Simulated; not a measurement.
# Li5MnAs6Se12: one cell, many SCF starts, part 2 of 3

Wanted: the lowest electronic state of Li5MnAs6Se12 in this cell. One SCF may end in a higher state, so several starts are tried. System: Li₅MnAs₆Se₁₂, a supercell of a measured crystal with one cation replaced (not relaxed); the cell holds 24 atoms. One Li of COD entry 4102048 is replaced by Mn, with no charge compensation.

DFT PBE+U, PAW, plane waves, scalar-relativistic; U − J = 2.6 eV on Mn d. The steps go on from the part before.

**3. No spin polarisation**

Changes to input.yaml since step 2:

```diff
@@ -9,3 +9,3 @@
     - { symbol: Li, position: [0.90649667, 0.94491, 0.28173] }
-    - { symbol: Mn, position: [0.09350333, 0.05509, 0.71827], spin: 4.5 }
+    - { symbol: Mn, position: [0.09350333, 0.05509, 0.71827] }
     - { symbol: Li, position: [0.42683667, 0.05509, 0.71827] }
@@ -30,4 +30,2 @@
     - { symbol: Se, position: [0.75198, 0.03252, 0.26957] }
-magnetization:
-  spin_polarized: true
 hamiltonian:
@@ -46 +44,5 @@
   stress: true
+  write_density: true
+  write_potential: true
+  elf: true
+  volumetric_format: npy
```

The run is started by

```bash
> dft run input.yaml --threads 4 --pin off --max-ram 9216MiB --backend cpu --events-out ev --progress --plain --runs-dir out
```

Standard output:

```text
[... 17 lines as in an earlier run ...]
Bands: 188, of which v1, the nominal top of the filled ones, is band 156 counted from 1 (155 counted from 0)
[... 12 lines as in an earlier run ...]
Initial density: superposition of atomic densities (chi_scale 0.1, normalization cell, long waves of neutral atoms under a Hubbard term (reshape's long-wave potential 0.94 eV rms, cloud 2.59 Å wide))
[... 2 lines as in an earlier run ...]
SCF iter   1: F=—  HF=-99722.203075 eV  |F-HF|=—  |Δ(HF+E_count)|=         —  Δρ=1.97e-1  dr2=3.14e2  ethr=3.10e-3  ⟨swp⟩=5.8  Hψ=2517  notcnv=0  defer=12
preconditioner: auto → Resta (q_TF=auto, 2.508 Å⁻¹)  ε∞=4.3  [insulator: Δε(μ)=0.033 eV  Ē_g=9.568 eV  σ=0.010 eV  W_gap=0.68  n_scr=132 (ndim 8)  ℏωp=17.4 eV  f_vac=0.001  D(μ)=13.64/eV (n_scr^D=82)  ε∞_Penn≈4.3]
SCF iter   2: F=—  HF=-99801.257500 eV  |F-HF|=—  |Δ(HF+E_count)|=    7.91e1  Δρ=2.45e-1  dr2=9.04e2  ethr=3.10e-3  ⟨swp⟩=4.2  Hψ=2392  notcnv=0  defer=95  recentre
SCF iter   3: F=—  HF=-99700.666125 eV  |F-HF|=—  |Δ(HF+E_count)|=    1.01e2  Δρ=1.67e-1  dr2=2.15e2  ethr=3.10e-3  ⟨swp⟩=8.8  Hψ=2413  notcnv=0  defer=98
SCF iter   4: F=—  HF=-99692.030825 eV  |F-HF|=—  |Δ(HF+E_count)|=    8.64e0  Δρ=4.38e-2  dr2=8.07e0  ethr=3.10e-3  ⟨swp⟩=4.8  Hψ=1403  notcnv=0  defer=96
SCF iter   5: F=—  HF=-99691.746384 eV  |F-HF|=—  |Δ(HF+E_count)|=   2.84e-1  Δρ=1.70e-2  dr2=4.16e0  ethr=2.59e-3  ⟨swp⟩=5.2  Hψ=1665  notcnv=0  defer=90
SCF iter   6: F=—  HF=-99692.134708 eV  |F-HF|=—  |Δ(HF+E_count)|=   3.88e-1  Δρ=2.88e-2  dr2=9.49e0  ethr=1.33e-3  ⟨swp⟩=3.8  Hψ=1247  notcnv=0  defer=96
SCF iter   7: F=—  HF=-99691.871574 eV  |F-HF|=—  |Δ(HF+E_count)|=   2.63e-1  Δρ=1.04e-2  dr2=8.64e-1  ethr=1.33e-3  ⟨swp⟩=3.2  Hψ=1057  notcnv=0  defer=97
SCF iter   8: F=—  HF=-99691.857148 eV  |F-HF|=—  |Δ(HF+E_count)|=   1.44e-2  Δρ=9.73e-3  dr2=7.34e-1  ethr=2.77e-4  ⟨swp⟩=3.2  Hψ=871  notcnv=0  defer=102
SCF iter   9: F=—  HF=-99691.837276 eV  |F-HF|=—  |Δ(HF+E_count)|=   1.99e-2  Δρ=4.10e-3  dr2=1.64e-1  ethr=2.35e-4  ⟨swp⟩=1.8  Hψ=721  notcnv=0  defer=102
SCF iter  10: F=—  HF=-99691.834794 eV  |F-HF|=—  |Δ(HF+E_count)|=   2.48e-3  Δρ=2.12e-3  dr2=3.98e-2  ethr=5.27e-5  ⟨swp⟩=2.5  Hψ=677  notcnv=0  defer=102
[... 14 lines left out ...]
SCF iter  25: F=—  HF=-99691.843027 eV  |F-HF|=—  |Δ(HF+E_count)|=   2.25e-6  Δρ=3.98e-5  dr2=1.51e-5  ethr=1.74e-9  ⟨swp⟩=3.0  Hψ=1316  notcnv=0  defer=100
SCF iter  26: F=—  HF=-99691.843035 eV  |F-HF|=—  |Δ(HF+E_count)|=   7.46e-6  Δρ=3.57e-5  dr2=1.52e-5  ethr=1.74e-9  ⟨swp⟩=3.0  Hψ=1297  notcnv=0  defer=100
SCF iter  27: F=—  HF=-99691.843035 eV  |F-HF|=—  |Δ(HF+E_count)|=   2.68e-7  Δρ=2.58e-5  dr2=6.37e-6  ethr=1.74e-9  ⟨swp⟩=2.0  Hψ=1234  notcnv=0  defer=100
SCF iter  28: F=—  HF=-99691.843036 eV  |F-HF|=—  |Δ(HF+E_count)|=   1.18e-6  Δρ=3.23e-5  dr2=7.84e-6  ethr=1.74e-9  ⟨swp⟩=2.0  Hψ=1134  notcnv=0  defer=100
SCF iter  29: F=—  HF=-99691.843036 eV  |F-HF|=—  |Δ(HF+E_count)|=   3.65e-7  Δρ=1.42e-5  dr2=2.88e-6  ethr=1.74e-9  ⟨swp⟩=2.0  Hψ=1166  notcnv=0  defer=100
SCF iter  30: F=—  HF=-99691.843038 eV  |F-HF|=—  |Δ(HF+E_count)|=   1.46e-6  Δρ=2.46e-5  dr2=4.66e-6  ethr=9.24e-10  ⟨swp⟩=2.2  Hψ=1010  notcnv=0  defer=100
SCF iter  31: F=—  HF=-99691.843038 eV  |F-HF|=—  |Δ(HF+E_count)|=   3.68e-7  Δρ=1.18e-5  dr2=1.08e-6  ethr=9.24e-10  ⟨swp⟩=2.2  Hψ=1171  notcnv=0  defer=100
SCF iter  32: F=—  HF=-99691.843039 eV  |F-HF|=—  |Δ(HF+E_count)|=   3.84e-7  Δρ=1.68e-5  dr2=3.15e-6  ethr=3.48e-10  ⟨swp⟩=2.5  Hψ=1319  notcnv=0  defer=100  recentre
SCF iter  33: F=—  HF=-99691.843038 eV  |F-HF|=—  |Δ(HF+E_count)|=   2.08e-7  Δρ=7.01e-6  dr2=3.93e-7  ethr=3.48e-10  ⟨swp⟩=2.0  Hψ=1133  notcnv=0  defer=100
SCF iter  34: F=-99691.843038 eV  HF=-99691.843039 eV  |F-HF|=5.26e-8  |Δ(HF+E_count)|=   7.74e-8  Δρ=2.98e-6  dr2=6.04e-8  ethr=3.21e-11  ⟨swp⟩=14.2  Hψ=6315  notcnv=0
SCF 1 converged in 34 iterations: F = -99691.843038 eV  dr2 = 6.04e-8
SCF converged after 34 iterations
Free energy (F): -99691.843038 eV
Harris-Foulkes:  -99691.843039 eV  (|F-HF|=5.26e-8)
Internal energy: -99691.841969 eV  (E = F + TS)
E sigma→0 (E₀):  -99691.842504 eV
Entropy (-TS):   -0.001069 eV (-0.045 meV/atom)
Fermi energy:    7.595467 eV
--- Per-component energies (eV) ---
  E_band       = -6986.137074
  E_kinetic    = 2450.034021
  E_local      = -45488.816231  (includes V_loc(G=0)·N_el)
  E_nonlocal   = -11087.281367
  E_hartree    = 22677.640085
  E_xc         = -1891.455239
  E_vxc        = -1865.313474  (∫ρ·V_xc dr)
  E_hubbard    = 1.495767  (on-site DFT+U / exact-exchange correction)
  E_vhub       = -4.616329  (the Hubbard potential's part of the band-sum identity)
  E_paw        = -35352.728905  (= ΣΔE_a)
  E_vpaw       = 3654.596399  (= ΣTr[D̂ρ^β])
  E_aug_tail   = -0.007118  (compensation charges beyond the density's cutoff)
  E_ewald      = -31000.722982
  E_smearing   = -0.001069  (= −TS)
  E_closure    = -0.000000  (closes the sum)
  Σ components = -99691.843038   (vs F -99691.843038, Δ=0.00e0)
--- Forces (eV/Å), atoms counted from 1 ---
  atom   1  Li     0.30030466     0.42402808    -0.30810913
  atom   2  Li     0.20214616     0.40031288    -0.31045055
  atom   3  Li     0.06693898     0.43610744    -0.31334733
  atom   4  Mn    -0.14414994    -0.76800532    -0.16411000
  atom   5  Li    -0.08926221    -0.40014522     0.30269114
  atom   6  Li    -0.31077945    -0.37243543     0.30822310
  atom   7  As     0.22056380     0.71016042    -0.07641657
  atom   8  As     0.27899551     1.37519826     0.02528174
  atom   9  As    -0.19637891     0.96706344    -0.11145150
  atom  10  As    -0.46953482    -0.50230695    -0.11669110
  atom  11  As    -0.11279279    -1.28923331     0.03039521
  atom  12  As    -0.30156277    -1.22012876     0.02256700
  atom  13  Se     0.18670682    -0.40937394    -0.31435738
  atom  14  Se     0.36284471    -0.40218166    -0.57595725
  atom  15  Se     0.56363157    -0.45503666    -0.08102972
  atom  16  Se     0.15224145     0.00429011     0.20651121
  atom  17  Se    -0.49536162     0.50364519     0.38112462
  atom  18  Se    -0.32511572     0.37666683     0.55385505
  atom  19  Se    -0.37572391    -0.00031309     0.65657838
  atom  20  Se     0.27445888    -0.79199020     0.75068631
  atom  21  Se     1.03721831    -0.50301930     0.59286653
  atom  22  Se    -0.25035649     0.38871431    -0.08737814
  atom  23  Se    -0.31517478     0.83326243    -0.67619457
  atom  24  Se    -0.25988901     0.69474431    -0.69527485
  max |Σ_I F_I| component: 3.16e-5 eV/Å
--- Stress (GPa, compression-positive) ---
       -2.749603       1.807812       0.431641
        1.807811       2.118011       1.844322
        0.431643       1.844319       5.123344
  P = ⅓ Tr σ = 1.4973 GPa (14.973 kbar)
--- Band table (eV) ---
  k-point 0: bands = ["-70.6003", "-40.5887", "-40.5842", "-40.4938", "-40.4681", "-40.4500", "-40.2510", "-40.2470", "-40.1196", "-40.0939", "-40.0620", "-40.0607", "-40.0546", "-40.0362", "-40.0300", "-40.0019", "-39.9972", "-39.9783", "-39.9729", "-39.9305", "-39.9190", "-39.8938", "-39.8837", "-39.8654", "-39.8614", "-39.8593", "-39.8446", "-39.8389", "-39.8335", "-39.8119", "-39.8014", "-39.7996", "-39.7815", "-39.7781", "-39.6750", "-39.6650", "-39.4809", "-39.4732", "-39.4364", "-39.4338", "-39.4152", "-39.4045", "-39.3705", "-39.3543", "-39.2974", "-39.2942", "-39.2706", "-39.2453", "-39.2425", "-39.0828", "-39.0358", "-39.0216", "-39.0122", "-39.0058", "-38.9676", "-38.9610", "-38.9506", "-38.9484", "-38.8863", "-38.8827", "-38.8204", "-38.8194", "-38.8168", "-38.8158", "-37.9657", "-37.9381", "-37.7986", "-37.7935", "-37.6792", "-28.7775", "-28.7739", "-28.7661", "-28.7499", "-28.7461", "-28.6802", "-28.6730", "-28.6520", "-28.6354", "-28.6311", "-28.6265", "-28.6203", "-28.6106", "-28.6059", "-28.5978", "-28.5892", "-28.5816", "-28.5796", "-28.5764", "-28.5742", "-28.5670", "-28.5604", "-28.5543", "-28.5529", "-28.5487", "-28.5464", "-28.5373", "-28.5180", "-28.5101", "-28.5015", "-7.3252", "-6.9609", "-6.8328", "-5.6403", "-5.4092", "-5.3543", "-5.0420", "-4.9232", "-4.8731", "-4.7710", "-4.4331", "-4.2611", "-2.1837", "-1.9644", "-1.6997", "-1.3360", "-1.1136", "-0.7318", "1.5901", "1.9161", "1.9357", "2.0555", "2.1652", "2.4743", "2.5608", "3.1479", "3.2457", "3.3800", "3.5622", "3.6857", "3.7996", "3.8344", "3.9225", "4.2143", "4.8219", "5.1140", "5.1786", "5.2566", "5.4157", "5.5111", "5.5339", "5.6120", "5.6530", "5.9150", "5.9240", "6.1147", "6.1571", "6.2947", "6.4310", "6.4906", "6.5954", "6.7237", "6.8081", "6.9113", "7.1784", "7.3960", "7.4828", "8.9460", "9.0208", "9.1266", "9.1726", "10.4619", "10.5588", "10.7076", "10.7922", "10.7973", "10.8602", "10.9185", "11.0059", "11.7950", "11.8998", "11.9436", "11.9700", "12.0652", "12.2966", "12.3182", "12.5571", "12.6234", "12.6696", "12.7612", "12.8092", "12.9370", "12.9888", "13.1251", "13.1611", "13.2657", "13.6887", "13.7225", "13.8110"]
  k-point 1: bands = ["-70.6003", "-40.5887", "-40.5842", "-40.4938", "-40.4681", "-40.4500", "-40.2510", "-40.2470", "-40.1196", "-40.0939", "-40.0620", "-40.0606", "-40.0546", "-40.0362", "-40.0300", "-40.0018", "-39.9972", "-39.9783", "-39.9729", "-39.9305", "-39.9190", "-39.8938", "-39.8837", "-39.8654", "-39.8614", "-39.8593", "-39.8446", "-39.8395", "-39.8335", "-39.8119", "-39.8016", "-39.7996", "-39.7815", "-39.7781", "-39.6774", "-39.6651", "-39.4777", "-39.4731", "-39.4362", "-39.4338", "-39.4152", "-39.4044", "-39.3705", "-39.3543", "-39.2974", "-39.2942", "-39.2706", "-39.2453", "-39.2424", "-39.0828", "-39.0358", "-39.0216", "-39.0122", "-39.0057", "-38.9676", "-38.9610", "-38.9506", "-38.9484", "-38.8862", "-38.8827", "-38.8203", "-38.8194", "-38.8168", "-38.8158", "-37.9658", "-37.9382", "-37.7987", "-37.7936", "-37.6793", "-28.7775", "-28.7739", "-28.7661", "-28.7500", "-28.7461", "-28.6803", "-28.6730", "-28.6520", "-28.6354", "-28.6311", "-28.6265", "-28.6203", "-28.6106", "-28.6058", "-28.5978", "-28.5892", "-28.5817", "-28.5796", "-28.5763", "-28.5742", "-28.5670", "-28.5605", "-28.5543", "-28.5529", "-28.5487", "-28.5464", "-28.5373", "-28.5180", "-28.5101", "-28.5015", "-6.7838", "-6.4181", "-6.2905", "-6.1956", "-5.8439", "-5.7176", "-5.3114", "-5.0244", "-4.9854", "-4.7079", "-4.6103", "-4.4351", "-2.3937", "-2.1593", "-2.0442", "-1.8581", "-1.8091", "-1.4696", "2.3511", "2.5216", "2.8184", "2.8431", "2.8900", "3.0022", "3.1567", "3.2523", "3.7800", "3.8737", "4.0627", "4.3016", "4.4470", "4.5957", "4.7481", "4.7597", "4.9308", "5.0327", "5.2175", "5.2856", "5.3331", "5.3935", "5.5223", "5.6221", "5.7342", "5.8048", "5.9053", "6.0424", "6.2711", "6.3132", "6.4335", "6.4677", "6.7571", "6.8957", "7.0141", "7.1038", "7.1749", "7.4649", "7.5071", "7.6679", "7.9941", "8.0670", "8.4974", "8.6833", "8.9874", "9.1661", "9.3557", "9.5427", "9.7652", "10.0473", "10.1234", "11.1576", "11.4321", "12.0999", "12.1813", "12.4191", "12.4384", "12.4851", "12.6546", "13.1003", "13.2463", "13.2543", "13.6199", "13.6888", "13.7354", "13.8890", "13.9506", "14.0162", "14.1663", "14.4471", "14.5603"]
  k-point 2: bands = ["-70.6003", "-40.5888", "-40.5842", "-40.4938", "-40.4682", "-40.4506", "-40.2510", "-40.2470", "-40.1196", "-40.0939", "-40.0619", "-40.0607", "-40.0546", "-40.0362", "-40.0300", "-40.0019", "-39.9972", "-39.9783", "-39.9729", "-39.9305", "-39.9190", "-39.8938", "-39.8837", "-39.8654", "-39.8614", "-39.8593", "-39.8446", "-39.8389", "-39.8335", "-39.8119", "-39.8014", "-39.7996", "-39.7815", "-39.7781", "-39.6750", "-39.6650", "-39.4808", "-39.4731", "-39.4360", "-39.4338", "-39.4152", "-39.4044", "-39.3705", "-39.3543", "-39.2974", "-39.2942", "-39.2704", "-39.2453", "-39.2425", "-39.0827", "-39.0358", "-39.0216", "-39.0122", "-39.0057", "-38.9676", "-38.9610", "-38.9506", "-38.9484", "-38.8863", "-38.8827", "-38.8204", "-38.8194", "-38.8168", "-38.8158", "-37.9657", "-37.9382", "-37.7986", "-37.7936", "-37.6793", "-28.7775", "-28.7739", "-28.7661", "-28.7500", "-28.7461", "-28.6802", "-28.6730", "-28.6520", "-28.6354", "-28.6311", "-28.6265", "-28.6203", "-28.6106", "-28.6059", "-28.5978", "-28.5892", "-28.5816", "-28.5796", "-28.5764", "-28.5742", "-28.5670", "-28.5604", "-28.5543", "-28.5529", "-28.5487", "-28.5464", "-28.5373", "-28.5180", "-28.5102", "-28.5016", "-7.1330", "-6.8046", "-6.6777", "-5.5572", "-5.4478", "-5.2176", "-5.0687", "-4.9844", "-4.9273", "-4.7464", "-4.4847", "-4.2241", "-2.9666", "-2.7660", "-2.5802", "-1.7566", "-1.5595", "-0.9805", "1.7480", "1.9024", "2.0990", "2.2188", "3.2620", "3.3913", "3.4880", "3.6010", "3.7463", "3.7566", "3.9890", "4.1639", "4.2526", "4.3631", "4.6204", "4.7418", "4.9853", "5.0362", "5.1565", "5.2230", "5.3445", "5.3819", "5.5921", "5.7313", "5.8964", "5.9568", "6.1185", "6.2506", "6.3813", "6.4662", "6.6196", "6.7011", "6.7368", "6.8941", "6.9856", "7.0764", "7.2118", "7.3595", "7.4963", "8.5561", "8.6471", "8.7726", "8.9301", "8.9863", "9.0547", "9.2595", "9.5970", "9.7406", "10.0141", "10.6185", "10.7306", "10.9085", "11.1655", "11.2172", "11.2745", "11.8851", "11.9604", "12.1063", "12.6805", "13.1931", "13.3165", "13.3941", "13.5269", "13.6702", "13.7519", "13.7579", "13.8037", "13.8228", "14.0341", "14.1361", "14.2013"]
  k-point 3: bands = ["-70.6003", "-40.5887", "-40.5842", "-40.4938", "-40.4682", "-40.4506", "-40.2510", "-40.2470", "-40.1196", "-40.0939", "-40.0619", "-40.0606", "-40.0546", "-40.0362", "-40.0300", "-40.0018", "-39.9972", "-39.9783", "-39.9729", "-39.9305", "-39.9190", "-39.8938", "-39.8837", "-39.8654", "-39.8614", "-39.8593", "-39.8446", "-39.8395", "-39.8335", "-39.8119", "-39.8016", "-39.7995", "-39.7814", "-39.7781", "-39.6774", "-39.6651", "-39.4777", "-39.4731", "-39.4358", "-39.4338", "-39.4152", "-39.4044", "-39.3705", "-39.3543", "-39.2974", "-39.2942", "-39.2704", "-39.2453", "-39.2424", "-39.0827", "-39.0358", "-39.0216", "-39.0122", "-39.0057", "-38.9676", "-38.9610", "-38.9506", "-38.9484", "-38.8862", "-38.8827", "-38.8203", "-38.8194", "-38.8168", "-38.8158", "-37.9658", "-37.9383", "-37.7987", "-37.7936", "-37.6793", "-28.7775", "-28.7739", "-28.7661", "-28.7500", "-28.7461", "-28.6803", "-28.6730", "-28.6520", "-28.6354", "-28.6311", "-28.6265", "-28.6203", "-28.6106", "-28.6058", "-28.5978", "-28.5892", "-28.5817", "-28.5796", "-28.5763", "-28.5742", "-28.5670", "-28.5605", "-28.5543", "-28.5529", "-28.5487", "-28.5464", "-28.5373", "-28.5180", "-28.5102", "-28.5016", "-6.6182", "-6.2847", "-6.1591", "-6.0164", "-5.6995", "-5.5834", "-5.2945", "-5.0078", "-4.9363", "-4.7161", "-4.6308", "-4.4372", "-3.1430", "-2.9361", "-2.6709", "-2.5451", "-2.4773", "-1.9227", "2.3539", "2.7131", "2.8993", "3.4350", "3.6645", "3.6972", "3.9483", "4.1023", "4.1235", "4.2322", "4.3777", "4.5550", "4.8211", "4.8886", "5.1161", "5.2681", "5.3052", "5.3896", "5.4693", "5.5564", "5.7029", "5.8500", "5.9980", "6.1383", "6.2354", "6.3875", "6.4432", "6.5655", "6.6203", "6.6833", "6.8194", "6.9049", "6.9307", "7.0187", "7.2401", "7.2479", "7.3114", "7.4336", "7.5573", "7.6339", "7.7189", "7.8602", "8.3004", "8.4378", "8.6512", "8.7190", "8.8419", "8.8976", "8.9223", "9.1643", "9.2709", "9.4004", "9.5103", "9.7380", "9.9256", "10.0314", "10.4926", "12.0789", "12.4140", "12.5540", "12.7413", "12.9092", "12.9525", "13.2255", "13.3085", "13.3313", "13.4586", "13.5624", "13.5855", "13.7990", "13.9079"]
Occupation matrices written to <dir>
```

Run time: 25 s. Hardware: 4 threads of Arm Neoverse V2, shared host; peak memory 2 GiB.

The state reached is non-magnetic (no spin polarisation), a gap of 0.08 eV on the k-mesh. Against step 2, the lowest until now, it is 151 meV/atom higher.

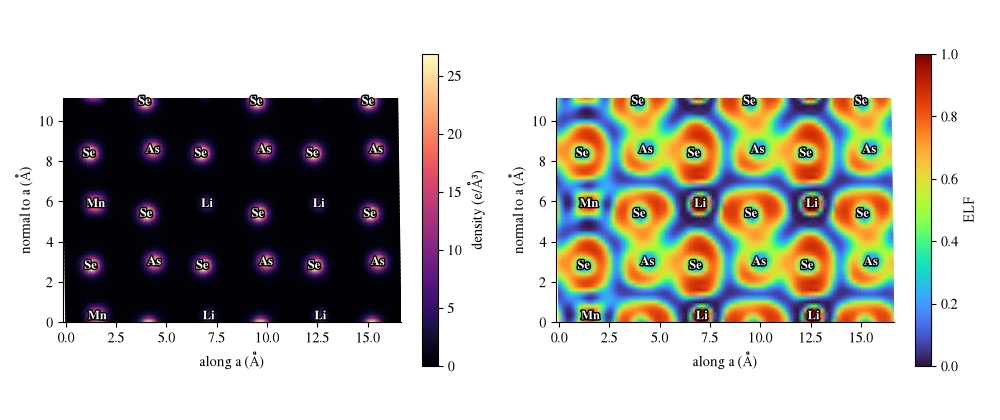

Density (left) and ELF (right) in a lattice plane of the grid's cell (edges 16.65 and 5.58 Å, at 0.730 of the third edge), which holds Mn and Li and As and Se. Only atoms in the plane are labelled; the density scale stops at 26.87 e/Å³. Both are smooth fields of the valence electrons: close to the nuclei they are not physical.

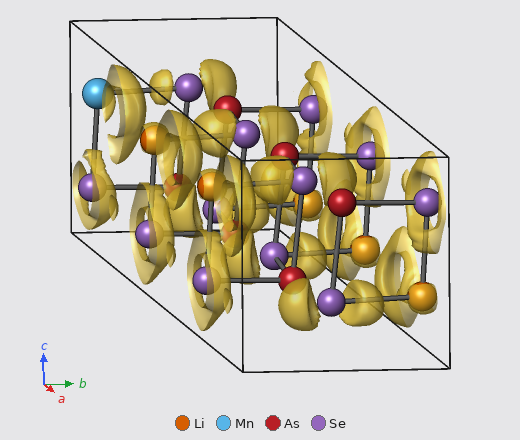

Surface of ELF = 0.81, drawn in one cell.

The highest ELF values outside the cores: 0.90 on the Se–Li line, 1.3 Å from Se; 0.87 in the shell around Se, 0.9 Å from Se; 0.86 beside Se, off the lines to its neighbours, 0.9 Å from Se.

[end of part 2 of 3]
